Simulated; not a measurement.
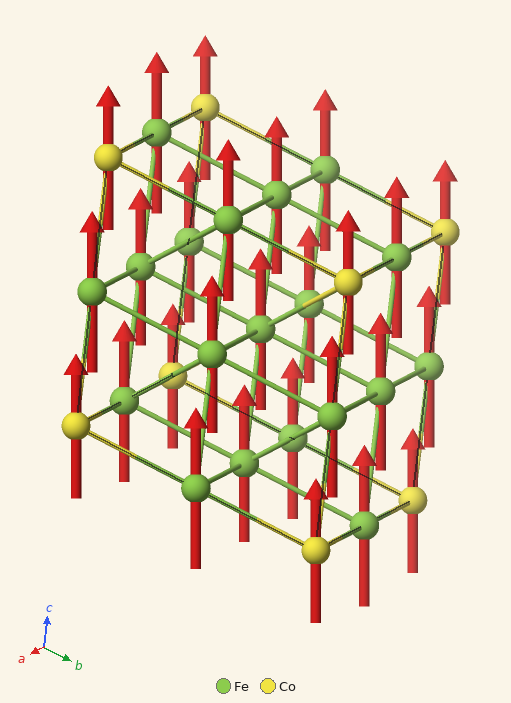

Ball-and-stick representation of a periodic structure, projected slightly off an axis. The frame is the simulation cell; atoms at its boundary are shown with their periodic copies. Arrows are the site magnetic moments above 0.25 μB; longer means larger, and red and blue are up and down (without spin-orbit coupling the axis itself is arbitrary).

This is the state reached for Fe7Co. Electronic-structure method: unnamed code, DFT PBEsol, scalar-relativistic, plane waves, PAW. Parameters: 420 eV cutoff, a 10×10×10 sampling of the Brillouin zone, Gaussian smearing of 0.1 eV, collinear spins.

**Name the magnetic order and give the moments.**

Ferromagnetic (within this cell). Site moments: 7 Fe +2.3 to +2.5 μB and 1 Co +1.8 μB. The net spin moment of the whole cell is 18.3 μB, including what lies between the atoms and on sites without an arrow.

Provenance: a structure listed in the Materials Project. Earlier steps of the study, as a rule a relaxation of our own, may have changed the cell and positions, so they can lie some per cent off the listed ones. It was the input of a calculation with the program.

At this level of theory the run's own cell isn't at rest (stretched, at -9 GPa), so its distances can differ from those at equilibrium, the more so the softer the solid, and its magnetic state may change on relaxation.

Cost: the PBEsol single point behind this (8 atoms in its input) took 58 s on 2 threads of Arm Neoverse V1, with a peak memory of 0.87 GiB. Command: `dft run input.yaml --threads 2 --pin off --max-ram 5120MiB --backend cpu --events-out ev --progress --plain --runs-dir out`. The host was shared with other jobs. The program was a development build.
